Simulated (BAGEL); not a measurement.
# CHN (hydrogen cyanide) at 6 levels

Wanted: a comparison of 6 runs (HF/STO-3G, PBE0/6-31G, PBE0/def2-SVP, CIS/3-21G, NEVPT2(10,9)/6-31G**, RI-MP2/6-31G**) of CHN (hydrogen cyanide). 

The results are computed with BAGEL 1.2.2.

**Experimental background.**

In solid argon at 5 K, infrared absorption places the bend of HCN at 720.9 ± 0.2 cm⁻¹, the C–N stretch of the isolated molecule at 2093.1 cm⁻¹ and the C–H stretch at 3305.5 ± 0.2 cm⁻¹ [3]. Gaseous HCN formed by 193 nm photolysis of methyl cyanoformate emits near 700 cm⁻¹ (bend), 1410 cm⁻¹ (bend overtone) and 3310 cm⁻¹ (C–H stretch), bands that emerge only after spectral reconstruction [1]. The two C–H positions agree within the 12 cm⁻¹ resolution of the emission spectra. The difference in the bend is no measure of the matrix shift, as the emission band lies at the edge of the detected range and the gas-phase fundamental is roughly 710 cm⁻¹. A harmonic calculation should place the C–H stretch roughly 130 cm⁻¹ above the observed fundamental. In circumstellar gas around V4334 Sgr, low-resolution absorption features at 14.03 and 14.14 µm are assigned to the 2ν₂–ν₂ hot band of H¹²CN and the Q branch of H¹³CN [2].

For HCN in a large excess of solid NH₃, isothermal infrared kinetics between 60 and 105 K give an Arrhenius activation energy of 2.7 ± 0.4 kJ/mol for the formation of NH₄⁺CN⁻, with a prefactor of only 0.016 s⁻¹ [4]. So small a prefactor suggests an effective energy for the ice, not the barrier of an elementary gas-phase step.

Sources

[1] "Predissociation of methyl cyanoformate: The HCN and HNC channels" (2016, arXiv:1606.06230)
[2] "The infrared view of dust and molecules around V4334 Sgr (Sakurai's Object): a 20-year retrospective" (2020, arXiv:2002.00907)
[3] "Cyanides, Isocyanides, and Hydrides of Zn, Cd and Hg from Metal Atom and HCN Reactions: Matrix Infrared Spectra and Electronic Structure Calculations" (2021, doi:10.1002/cphc.202100011)
[4] "The thermal reactivity of HCN and NH3 in interstellar ice analogues" (2012, arXiv:1210.7066)

The runs below aren't set against these values.

### 1 The system as given

The species is CHN (3 atoms), meant as a singlet with charge 0. As SMILES, `C#N`. Geometry: relaxed at PBE0-D4/def2-TZVP.

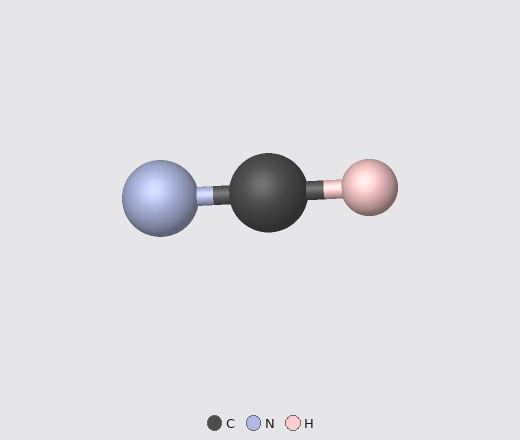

Viewed from a chosen angle; carbon dark grey, nitrogen light blue, hydrogen pink.

### 2 A single-point energy at HF/STO-3G (run 1)

Contents of job.json:

```json
{ "bagel": [

{
  "title": "molecule",
  "basis": "sto-3g",
  "df_basis": "qzvpp-jkfit",
  "geometry": [
    { "atom": "C", "xyz": [    -0.01058247,    -0.04610932,    -0.01058247 ] },
    { "atom": "N", "xyz": [     0.47621098,     2.00499942,     0.48225811 ] },
    { "atom": "H", "xyz": [    -0.46562852,    -1.95889010,    -0.47148667 ] }
  ]
},

{ "title": "hf", "df": "false" },

{ "title": "print", "file": "orbitals.molden", "orbitals": "true" }

]}
```

Started as:

```
$ BAGEL_NUM_THREADS=1 BAGEL job.json > job.out
```

Standard output:

```text
* using 1 threads per process

  ===============================================================
  ===============================================================

  *** Geometry ***

  { "atom" : "C", "xyz" : [     -0.010582,     -0.046109,     -0.010582 ] },
  { "atom" : "N", "xyz" : [      0.476211,      2.004999,      0.482258 ] },
  { "atom" : "H", "xyz" : [     -0.465629,     -1.958890,     -0.471487 ] },

  Number of auxiliary basis functions:      170

  Since a DF basis is specified, we compute 2- and 3-index integrals:
    o Being stored without compression. Storage requirement is 0.000 GB

  Number of basis functions:       11
  Number of electrons      :       14

    * METHOD: MOLECULE                             0.03

  *** RHF ***

  === Nuclear Repulsion ===
    24.0441685384

      * DIIS with orbital gradients will be used.

  === RHF iteration (sto-3g) ===
      0        -91.49597988          0.06968832           0.01
      1        -91.61361703          0.04803022           0.01
      2        -91.67161256          0.00983381           0.01
      3        -91.67492214          0.00104344           0.01
      4        -91.67503504          0.00018288           0.01
      5        -91.67503797          0.00001822           0.01
      6        -91.67503800          0.00000070           0.01
      7        -91.67503800          0.00000010           0.01
      8        -91.67503800          0.00000002           0.01
      9        -91.67503800          0.00000001           0.00
    * SCF iteration converged.

    * Permanent dipole moment:
           (    0.217504,     0.915508,     0.220248) a.u.

    * METHOD: HF                                   0.12

    * METHOD: PRINT                                0.00

  ===============================================================
```

It took 0.46 s on 1 thread of Intel Xeon Platinum 8259CL at 2.50GHz (Skylake/Cascade Lake), shared host.

### 3 A single-point energy at PBE0/6-31G (density fitting with qzvpp-jkfit) (run 2)

Contents of input.json:

```json
{ "bagel": [

{
  "title": "molecule",
  "basis": "6-31g",
  "df_basis": "qzvpp-jkfit",
  "angstrom": "true",
  "geometry": [
    { "atom": "C", "xyz": [   -0.005600,   -0.024400,   -0.005600 ] },
    { "atom": "N", "xyz": [    0.252000,    1.061000,    0.255200 ] },
    { "atom": "H", "xyz": [   -0.246400,   -1.036600,   -0.249500 ] }
  ]
},
{
  "title": "ks",
  "xc_func": "pbe0"
},
{
  "title": "print",
  "file": "orbitals.molden",
  "orbitals": "true"
}

]}
```

Started as:

```
$ BAGEL_NUM_THREADS=1 BAGEL input.json > input.out
```

Standard output:

```text
* using 1 threads per process

  ===============================================================
  ===============================================================

  *** Geometry ***

  { "atom" : "C", "xyz" : [     -0.010582,     -0.046109,     -0.010582 ] },
  { "atom" : "N", "xyz" : [      0.476211,      2.004999,      0.482258 ] },
  { "atom" : "H", "xyz" : [     -0.465629,     -1.958890,     -0.471487 ] },

  Number of auxiliary basis functions:      170

  Since a DF basis is specified, we compute 2- and 3-index integrals:
    o Being stored without compression. Storage requirement is 0.001 GB

  Number of basis functions:       20
  Number of electrons      :       14

    * METHOD: MOLECULE                             0.03

  *** Kohn-Sham DFT ***

    * Removing 3573 points whose weight is below 1.00e-10
    * Grid points: 41145

  === Nuclear Repulsion ===
    24.0441685740

       - DIIS with orbital gradients will be used.

  === KS iteration (pbe0 / 6-31g) ===
      0        -82.30139275          0.22915104           0.07
      1        -83.53773001          0.27626641           0.06
      2        -82.38206406          0.27582472           0.05
      3        -92.72426739          0.12828414           0.04
      4        -93.12879048          0.06818753           0.03
      5        -93.01092794          0.09283553           0.03
      6        -93.08577557          0.07925732           0.03
      7        -93.26352803          0.02032633           0.03
      8        -93.27513058          0.00104048           0.03
      9        -93.27516310          0.00006734           0.03
     10        -93.27516324          0.00001014           0.03
     11        -93.27516324          0.00000009           0.03
     12        -93.27516324          0.00000002           0.04
     13        -93.27516324          0.00000000           0.05
    * SCF iteration converged.

    * Permanent dipole moment:
           (    0.262880,     1.106280,     0.266208) a.u.

    * METHOD: KS                                   0.68

    * METHOD: PRINT                                0.00

  ===============================================================
```

Run time: 1 s. Hardware: 1 thread of Intel Xeon Platinum 8259CL at 2.50GHz (Skylake/Cascade Lake), shared host.

Run 3 isn't shown in full; the table further down has it.

### 4 The vertical excitations at CIS/3-21G (density fitting with svp-jkfit) (run 4)

Contents of input.json:

```json
{ "bagel" : [

{
  "title" : "molecule",
  "basis" : "3-21g",
  "df_basis" : "svp-jkfit",
  "angstrom" : false,
  "geometry" : [
    { "atom" : "C", "xyz" : [    -0.01058247,    -0.04610932,    -0.01058247 ] },
    { "atom" : "N", "xyz" : [     0.47621098,     2.00499942,     0.48225811 ] },
    { "atom" : "H", "xyz" : [    -0.46562852,    -1.95889010,    -0.47148667 ] }
  ]
},

{
  "title" : "hf"
},

{
  "title" : "cis",
  "nstate" : 5
}

]}
```

Started as:

```
$ BAGEL_NUM_THREADS=1 BAGEL input.json > input.out
```

Standard output:

```text
* using 1 threads per process

  ===============================================================
  ===============================================================

  *** Geometry ***

  { "atom" : "C", "xyz" : [     -0.010582,     -0.046109,     -0.010582 ] },
  { "atom" : "N", "xyz" : [      0.476211,      2.004999,      0.482258 ] },
  { "atom" : "H", "xyz" : [     -0.465629,     -1.958890,     -0.471487 ] },

  Number of auxiliary basis functions:      170

  Since a DF basis is specified, we compute 2- and 3-index integrals:
    o Being stored without compression. Storage requirement is 0.001 GB

  Number of basis functions:       20
  Number of electrons      :       14

    * METHOD: MOLECULE                             0.04

  *** RHF ***

  === Nuclear Repulsion ===
    24.0441685384

      * DIIS with orbital gradients will be used.

  === RHF iteration (3-21g) ===
      0        -92.25396971          0.05651122           0.00
      1        -92.28305592          0.05193600           0.00
      2        -92.35252552          0.00394305           0.00
[... 7 lines of this table left out ...]
     10        -92.35358912          0.00000000           0.00
    * SCF iteration converged.

    * Permanent dipole moment:
           (    0.271963,     1.144483,     0.275406) a.u.

    * METHOD: HF                                   0.11

  === CIS iteration ===

        0     0     0.29017820     0.01055194      0.00
        0     1     0.30948074     0.00935425      0.00
        0     2     0.30948106     0.00935427      0.00
[... 55 lines of this table left out ...]
        9     4     0.38113642     0.00000053      0.00

    * CIS converged

    * Permanent dipole moment: Transition 0 -> 0
           (    0.000052,    -0.000002,    -0.000043) a.u.

    * Permanent dipole moment: Transition 0 -> 1
           (   -0.000211,     0.000027,     0.000096) a.u.

    * Permanent dipole moment: Transition 0 -> 2
           (   -0.000085,     0.000070,    -0.000206) a.u.

    * Permanent dipole moment: Transition 0 -> 3
           (   -0.187698,     0.099855,    -0.230149) a.u.

    * Permanent dipole moment: Transition 0 -> 4
           (    0.240782,    -0.009021,    -0.200284) a.u.

    * METHOD: CIS                                  0.02

  ===============================================================
```

It took 0.51 s on 1 thread of Intel Xeon Platinum 8259CL at 2.50GHz (Skylake/Cascade Lake), shared host.

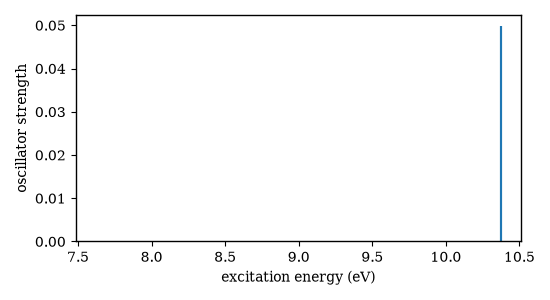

Vertical excitations as sticks.

The roots found:

```
excited state  energy (eV)  strength
            1        7.621    0.0000
            2        8.202    0.0000
            3        8.202    0.0000
            4       10.371    0.0499
            5       10.371    0.0499
```

Run 5 isn't shown in full; the table further down has it.

### 5 Energy and forces at RI-MP2/6-31G(d,p) (density fitting with qzvpp-jkfit, cc-pv5z-ri for correlation, spherical functions) (run 6)

Contents of mp2.json:

```json
{ "bagel": [

{
  "title": "molecule",
  "basis": "6-31gss.json",
  "df_basis": "qzvpp-jkfit",
  "geometry": [
    { "atom": "C", "xyz": [ -0.01058247, -0.04610932, -0.01058247 ] },
    { "atom": "N", "xyz": [  0.47621098,  2.00499942,  0.48225811 ] },
    { "atom": "H", "xyz": [ -0.46562852, -1.95889010, -0.47148667 ] }
  ]
},
{
  "title": "force",
  "method": [
    {
      "title": "mp2",
      "ncore": 2,
      "aux_basis": "cc-pv5z-ri"
    }
  ]
}

]}
```

The basis set 6-31G** is read from a file made from the Basis Set Exchange's data (not shown).

Started as:

```
$ BAGEL_NUM_THREADS=1 BAGEL mp2.json > mp2.out
```

Standard output:

```text
* using 1 threads per process

  ===============================================================
  ===============================================================

  *** Geometry ***

  { "atom" : "C", "xyz" : [     -0.010582,     -0.046109,     -0.010582 ] },
  { "atom" : "N", "xyz" : [      0.476211,      2.004999,      0.482258 ] },
  { "atom" : "H", "xyz" : [     -0.465629,     -1.958890,     -0.471487 ] },

  Number of auxiliary basis functions:      170

  Since a DF basis is specified, we compute 2- and 3-index integrals:
    o Being stored without compression. Storage requirement is 0.001 GB

  Number of basis functions:       33
  Number of electrons      :       14

    * METHOD: MOLECULE                             0.03

[... 15 lines left out ...]
    * SCF iteration converged.
[... 1 line left out ...]
    * Permanent dipole moment:
[... 10 lines left out ...]
  Number of basis functions:       33
  Number of electrons      :       14

      MP2 correlation energy:   -0.2833550285

    * Permanent dipole moment: MP2 unrelaxed
           (    0.279162,     1.175010,     0.282686) a.u.

  === Z-vector iteration ===

      0     0.00074264241161           0.00
      1     0.00024381316314           0.00
      2     0.00007053074413           0.00
[... 4 lines of this table left out ...]
      7     0.00000000626820           0.00

    * Permanent dipole moment: MP2 relaxed
           (    0.258770,     1.089210,     0.262035) a.u.

  * Nuclear energy gradient

    o Atom   0
        x          0.0180192142
        y          0.0757763578
        z          0.0182497116
    o Atom   1
        x         -0.0172134094
        y         -0.0724613631
        z         -0.0174302811
    o Atom   2
        x         -0.0008058048
        y         -0.0033149947
        z         -0.0008194305

    * METHOD: FORCE                                0.79

  ===============================================================
```

Run time: 1.1 s. Hardware: 1 thread of Intel Xeon Platinum 8259CL at 2.50GHz (Skylake/Cascade Lake), shared host.

### 6 The series

```
run                                                                                               level  integral approximation      task  number of roots  energy (Eh)  dipole moment (D)  wall time
  1                                                                                           HF/STO-3G                    none    energy                –   -91.675038               2.46     0.46 s
  2                                                       PBE0/6-31G (density fitting with qzvpp-jkfit)             qzvpp-jkfit    energy                –   -93.275163               2.97        1 s
  3                                                    PBE0/def2-SVP (density fitting with qzvpp-jkfit)             qzvpp-jkfit    energy                –   -93.236584               2.89      1.7 s
  4                                                          CIS/3-21G (density fitting with svp-jkfit)               svp-jkfit   excited                5   -92.353589                  –     0.51 s
  5                          NEVPT2(10,9)/6-31G** (density fitting with svp-jkfit, spherical functions)               svp-jkfit    energy                1   -93.152541                  –       54 s
  6  RI-MP2/6-31G** (density fitting with qzvpp-jkfit, cc-pv5z-ri for correlation, spherical functions)             qzvpp-jkfit  gradient                –   -93.159448               2.92      1.1 s
```

### 7 Outcome

| quantity | value |
| --- | --- |
| run 6: total energy | -93.15945 Eh |
| run 6: dipole moment (of the density that the program reports) | 2.92 D |
| run 6: correlation energy (2 core orbitals frozen) | -283.4 mEh |
| run 6: largest force on an atom | 4.114 eV/Å |

What this shows: Among the runs that give it from their own density at one geometry, the dipole moment runs from 2.46 D (HF/STO-3G) to 2.97 D (PBE0/6-31G). The two ends differ in method and basis. Among the like runs compared (one geometry, species and surroundings), the HOMO–LUMO gap runs from 11.07 eV (PBE0/def2-SVP) to 21.73 eV (HF/STO-3G). In run 1 the basis is minimal, so dipoles, gaps and forces are rough. All runs together took 59 s, the longest 54 s.
